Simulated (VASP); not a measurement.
# ThTeO: X-ray absorption with a core hole, part 2 of 3

Aim: an X-ray absorption edge of ThTeO by the supercell core-hole method. The cell has space group P4/nmm. The start is a cell from a database of measured crystal structures.

VASP 6.6.1, plane waves and PAW; the level of theory is named at each step.

So far: The starting structure; Supercell without a hole.

**3. K edge, Wyckoff site O a, full hole, excited electron kept**

This step: supercell core-hole method, LDA, full hole, excited electron kept; plane waves and PAW (O, Th, Te, O) (VASP 6.6.1).

One core electron of the first atom, a species of its own in POSCAR, is moved to the lowest empty state, so the cell stays neutral. NBANDS covers the range above the edge.

INCAR

```
SYSTEM = ThTeO
PREC = Accurate
ENCUT = 400
EDIFF = 1E-06
NELM = 100
ISMEAR = 0
SIGMA = 0.05
LREAL = Auto
ALGO = Normal
GGA = CA
NBANDS = 392
LASPH = .TRUE.
LWAVE = .FALSE.
LCHARG = .FALSE.
ICORELEVEL = 2
CLNT = 1
CLN = 1
CLL = 0
CLZ = 1
CH_LSPEC = .TRUE.
CH_NEDOS = 1500
CH_SIGMA = 0.5
```

POSCAR

```
ThTeO
1.0
    8.2560000000      0.0000000000      0.0000000000
    0.0000000000      8.2560000000      0.0000000000
    0.0000000000      0.0000000000      7.5580000000
O Th Te O
1 8 8 7
Direct
    0.2500000000      0.2500000000      0.0000000000
    0.0000000000      0.2500000000      0.8291900000
    0.0000000000      0.7500000000      0.8291900000
    0.5000000000      0.2500000000      0.8291900000
    0.5000000000      0.7500000000      0.8291900000
    0.2500000000      0.0000000000      0.1708100000
    0.2500000000      0.5000000000      0.1708100000
    0.7500000000      0.0000000000      0.1708100000
    0.7500000000      0.5000000000      0.1708100000
    0.0000000000      0.2500000000      0.3652000000
    0.0000000000      0.7500000000      0.3652000000
    0.5000000000      0.2500000000      0.3652000000
    0.5000000000      0.7500000000      0.3652000000
    0.2500000000      0.0000000000      0.6348000000
    0.2500000000      0.5000000000      0.6348000000
    0.7500000000      0.0000000000      0.6348000000
    0.7500000000      0.5000000000      0.6348000000
    0.2500000000      0.7500000000      0.0000000000
    0.7500000000      0.2500000000      0.0000000000
    0.7500000000      0.7500000000      0.0000000000
    0.0000000000      0.0000000000      0.0000000000
    0.0000000000      0.5000000000      0.0000000000
    0.5000000000      0.0000000000      0.0000000000
    0.5000000000      0.5000000000      0.0000000000
```

KPOINTS

```
Automatic mesh
0
Gamma
2 2 2
0 0 0
```

PAW data sets: O, Th, Te and O (PBE family, release 64).

Command:

```
$ mpirun -np 8 vasp_std
```

The program printed:

```text
[banner, memory and clock lines left out]
running    8 mpi-ranks, on    1 nodes
 distrk:  each k-point on    8 cores,    1 groups
 distr:  one band on    1 cores,    8 groups

 POSCAR found type information on POSCAR O ThTeO
 POSCAR found :  4 types and      24 ions
 [... a notice as in an earlier step ...]

 [... a notice as in an earlier step ...]

 LDA part: xc-table for (Slater(with rela. corr.)+CA(PZ))
 , standard interpolation
 POSCAR, INCAR and KPOINTS ok, starting setup
 FFT: planning ... GRIDC
 FFT: planning ... GRID_SOFT
 FFT: planning ... GRID
 WAVECAR not read
 entering main loop
       N       E                     dE             d eps       ncg     rms          rms(c)
DAV:   1     0.118354098578E+04    0.11835E+04   -0.50550E+04  4704   0.370E+02
DAV:   2    -0.221627619687E+03   -0.14052E+04   -0.12672E+04  4992   0.131E+02
DAV:   3    -0.376952671012E+03   -0.15533E+03   -0.14839E+03  5528   0.444E+01
DAV:   4    -0.384246874586E+03   -0.72942E+01   -0.70510E+01  6584   0.774E+00
DAV:   5    -0.384370304026E+03   -0.12343E+00   -0.12335E+00  6000   0.111E+00    0.926E+01
DAV:   6    -0.348410107233E+03    0.35960E+02   -0.23256E+01  6776   0.115E+01    0.746E+01
DAV:   7    -0.347771709029E+03    0.63840E+00   -0.13989E+01  5464   0.476E+00    0.490E+01
DAV:   8    -0.347599230711E+03    0.17248E+00   -0.22412E+00  6032   0.217E+00    0.675E+00
DAV:   9    -0.347433252170E+03    0.16598E+00   -0.29372E-01  5664   0.108E+00    0.210E+00
DAV:  10    -0.347418978679E+03    0.14273E-01   -0.73387E-02  5920   0.296E-01    0.118E+00
DAV:  11    -0.347417749351E+03    0.12293E-02   -0.55050E-03  5904   0.997E-02    0.544E-01
DAV:  12    -0.347417687539E+03    0.61811E-04   -0.88315E-04  5968   0.366E-02    0.193E-01
DAV:  13    -0.347417676919E+03    0.10621E-04   -0.72587E-05  5528   0.111E-02    0.289E-02
DAV:  14    -0.347417675125E+03    0.17933E-05   -0.75650E-06  5440   0.358E-03    0.913E-03
DAV:  15    -0.347417675048E+03    0.77085E-07   -0.91487E-07  4120   0.131E-03
   1 F= -.34741768E+03 E0= -.34741322E+03  d E =-.890823E-02
 Starting Core_Hole_Spec
 Ending Core_Hole_Spec
```

Elapsed: 2.3 min, on 8 MPI ranks of Intel Xeon 6975P-C (Granite Rapids), shared host; peak memory 1.8 GiB; 18 min of CPU time.

Parts of OUTCAR (step 3):

```text
 Found      6 irreducible k-points:

   k-points           NKPTS =      6   k-points in BZ     NKDIM =      6   number of bands    NBANDS=    392

   NELECT =     193.0000    total number of electrons

 the core state eigenenergies are
   1-  1s   -566.3083
   2-  1s-109980.7783  2s -20378.5611  2p -17040.1592  3s  -5097.0759  3p  -4165.6569
       3d  -3333.3878  4s  -1271.0387  4p   -966.6714  4d   -652.0111  4f   -315.1139
       5s   -268.5749  5p   -175.8915  5d    -76.3255
   3-  1s-109980.5668  2s -20378.3531  2p -17039.9510  3s  -5096.8683  3p  -4165.4492
       3d  -3333.1805  4s  -1270.8240  4p   -966.4558  4d   -651.7950  4f   -314.8982
       5s   -268.3488  5p   -175.6620  5d    -76.0899
   4-  1s-109980.7783  2s -20378.5611  2p -17040.1592  3s  -5097.0759  3p  -4165.6569
       3d  -3333.3878  4s  -1271.0387  4p   -966.6714  4d   -652.0111  4f   -315.1139
       5s   -268.5749  5p   -175.8915  5d    -76.3255
   5-  1s-109980.5668  2s -20378.3531  2p -17039.9510  3s  -5096.8683  3p  -4165.4492
       3d  -3333.1805  4s  -1270.8240  4p   -966.4558  4d   -651.7950  4f   -314.8982
       5s   -268.3488  5p   -175.6620  5d    -76.0899
   6-  1s-109980.7783  2s -20378.5611  2p -17040.1592  3s  -5097.0759  3p  -4165.6569
       3d  -3333.3878  4s  -1271.0387  4p   -966.6714  4d   -652.0111  4f   -315.1139
       5s   -268.5749  5p   -175.8915  5d    -76.3255
   7-  1s-109980.7783  2s -20378.5611  2p -17040.1592  3s  -5097.0759  3p  -4165.6569
       3d  -3333.3878  4s  -1271.0387  4p   -966.6714  4d   -652.0111  4f   -315.1139
       5s   -268.5749  5p   -175.8915  5d    -76.3255
   8-  1s-109980.5668  2s -20378.3531  2p -17039.9510  3s  -5096.8683  3p  -4165.4492
       3d  -3333.1805  4s  -1270.8240  4p   -966.4558  4d   -651.7950  4f   -314.8982
       5s   -268.3488  5p   -175.6620  5d    -76.0899
   9-  1s-109980.5668  2s -20378.3531  2p -17039.9510  3s  -5096.8683  3p  -4165.4492
       3d  -3333.1805  4s  -1270.8240  4p   -966.4558  4d   -651.7950  4f   -314.8982
       5s   -268.3488  5p   -175.6620  5d    -76.0899
  10-  1s -31607.1008  2s  -4834.7108  2p  -4338.1012  3s   -950.9765  3p   -789.6335
       3d   -545.8787  4s   -150.5670  4p   -100.6182  4d    -27.9803
  11-  1s -31607.0338  2s  -4834.6449  2p  -4338.0352  3s   -950.9102  3p   -789.5672
       3d   -545.8124  4s   -150.4998  4p   -100.5509  4d    -27.9127
  12-  1s -31607.1008  2s  -4834.7108  2p  -4338.1012  3s   -950.9765  3p   -789.6335
       3d   -545.8787  4s   -150.5670  4p   -100.6182  4d    -27.9803
  13-  1s -31607.0338  2s  -4834.6449  2p  -4338.0352  3s   -950.9102  3p   -789.5672
       3d   -545.8124  4s   -150.4998  4p   -100.5509  4d    -27.9127
  14-  1s -31607.1008  2s  -4834.7108  2p  -4338.1012  3s   -950.9765  3p   -789.6335
       3d   -545.8787  4s   -150.5670  4p   -100.6182  4d    -27.9803
  15-  1s -31607.1008  2s  -4834.7108  2p  -4338.1012  3s   -950.9765  3p   -789.6335
       3d   -545.8787  4s   -150.5670  4p   -100.6182  4d    -27.9803
  16-  1s -31607.0338  2s  -4834.6449  2p  -4338.0352  3s   -950.9102  3p   -789.5672
       3d   -545.8124  4s   -150.4998  4p   -100.5509  4d    -27.9127
[...]
23-  1s   -499.4363
  24-  1s   -499.4363

 E-fermi :   8.7468

 k-point     1 :       0.0000    0.0000    0.0000
  band No.  band energies     occupation
    ...
     93       6.4429      2.00000
     94       7.2502      2.00000
     95       7.8505      2.00000
     96       7.8505      2.00000
     97       7.9911      2.00000
     98       8.8269      0.02344
     99       8.9487      0.00000
    100       8.9487      0.00000
    101       9.0342      0.00000
    102       9.0429      0.00000
    ...

 k-point     2 :       0.5000    0.0000    0.0000
  band No.  band energies     occupation
    ...
     93       7.0056      2.00000
     94       7.0932      2.00000
     95       7.0950      2.00000
     96       7.1504      2.00000
     97       8.7512      0.90075
     98       8.8072      0.08756
     99       9.1611      0.00000
    100       9.1778      0.00000
    101       9.3163      0.00000
    102       9.4006      0.00000
    ...

  Total      -20.9684431    -20.9684431    -18.2704399      0.0000000      0.0000000      0.0000000
  in kB      -65.2124492    -65.2124492    -56.8215831      0.0000000      0.0000000      0.0000000
  external PRESSURE =     -62.4154939 kB  Pullay stress =       0.0000000 kB

 POSITION                                       TOTAL-FORCE (eV/Angst)
 -----------------------------------------------------------------------------------
      2.06400      2.06400      0.00000         0.000000      0.000000      0.000000
      0.00000      2.06400      6.26702        -1.800027     -0.000000     -0.652667
      0.00000      6.19200      6.26702        -0.047589     -0.000000      0.256100
      4.12800      2.06400      6.26702         1.800027      0.000000     -0.652667
      4.12800      6.19200      6.26702         0.047589      0.000000      0.256100
      2.06400      0.00000      1.29098        -0.000000     -1.800027      0.652667
      2.06400      4.12800      1.29098        -0.000000      1.800027      0.652667
      6.19200      0.00000      1.29098         0.000000     -0.047589     -0.256100
      6.19200      4.12800      1.29098         0.000000      0.047589     -0.256100
      0.00000      2.06400      2.76018         0.119395     -0.000000     -0.225667
      0.00000      6.19200      2.76018         0.116921      0.000000     -0.025648
      4.12800      2.06400      2.76018        -0.119395     -0.000000     -0.225667
      4.12800      6.19200      2.76018        -0.116921     -0.000000     -0.025648
      2.06400      0.00000      4.79782         0.000000      0.119395      0.225667
      2.06400      4.12800      4.79782         0.000000     -0.119395      0.225667
      6.19200      0.00000      4.79782        -0.000000      0.116921      0.025648
      6.19200      4.12800      4.79782        -0.000000     -0.116921      0.025648
      2.06400      6.19200      0.00000         0.000000      0.000000      0.083442
      6.19200      2.06400      0.00000        -0.000000      0.000000     -0.083442
      6.19200      6.19200      0.00000        -0.000000     -0.000000      0.000000
      0.00000      0.00000      0.00000         0.301443      0.301443      0.000000
      0.00000      4.12800      0.00000         0.301443     -0.301443      0.000000
      4.12800      0.00000      0.00000        -0.301443      0.301443      0.000000
      4.12800      4.12800      0.00000        -0.301443     -0.301443      0.000000
 -----------------------------------------------------------------------------------
    total drift:                                0.000000      0.000000      0.000000

  FREE ENERGIE OF THE ION-ELECTRON SYSTEM (eV)
  ---------------------------------------------------
  free  energy   TOTEN  =      -347.4176750482 eV

  energy  without entropy=     -347.4087668176  energy(sigma->0) =     -347.41322093

[... 8 parts as in an earlier step ...]

[... 4 further parts left out ...]
```

This run has no spin polarisation. The k-mesh is coarse for a metal.

Numbers from this step:

```yaml
free_energy_toten: -347.4177 eV
energy_at_zero_smearing: -347.4132 eV
fermi_energy: 8.747 eV
pressure: -6.242 GPa
```

The imaginary dielectric function times 10^5 has structure finer than the step of the table below, so its rows give means over 2.5 eV, whole bins alone (the curve runs from 519 to 564 eV). Peaks (eV: height): xx 524.83: 7.79, 527.67: 9.38, 533.28: 4.92, 550.46: 4.71; zz 524.65: 9.00, 527.59: 9.62, 533.82: 4.72, 537.47: 5.28, 541.92: 3.34, 545.92: 3.95.

Smoothed further by a Gaussian, to a width of roughly 1 to 1.2 eV in all; heights scale with one over the cell volume; the energy axis is the program's own, and the fall at its high end is where NBANDS ends. Table of imaginary dielectric function times 10^5 by photon energy; means over each step:

```csv
photon energy (eV),xx,zz
522.5,0.855,1.48
525.0,6.49,6.85
527.5,8.27,7.29
530.0,3.12,2.87
532.5,3.81,2.00
535.0,2.96,3.01
537.5,2.73,3.81
540.0,2.09,1.86
542.5,2.18,2.78
545.0,1.84,3.55
547.5,2.78,2.69
550.0,3.46,2.43
552.5,0.245,0.170
555.0,0,0
```

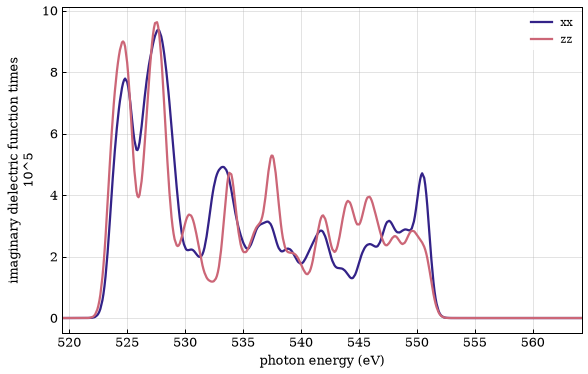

Imaginary dielectric function times 10^5, plotted against photon energy.

The smoothed xx curve reaches a tenth of its top at about 523 eV.

[end of part 2 of 3]

[Lines on the potential files, build, host, timing and source positions are cut from VASP's logs without a mark.]

[Logs are printed without paths, hosts, clocks, repeated set-up lines and the standing remarks that a program may print on its own settings, such as how far it seeks lower states.]

[Hosts, paths, dates, database ids (printed as entryN), source tags and the programs' standing remarks are cut or masked in the printed files.]
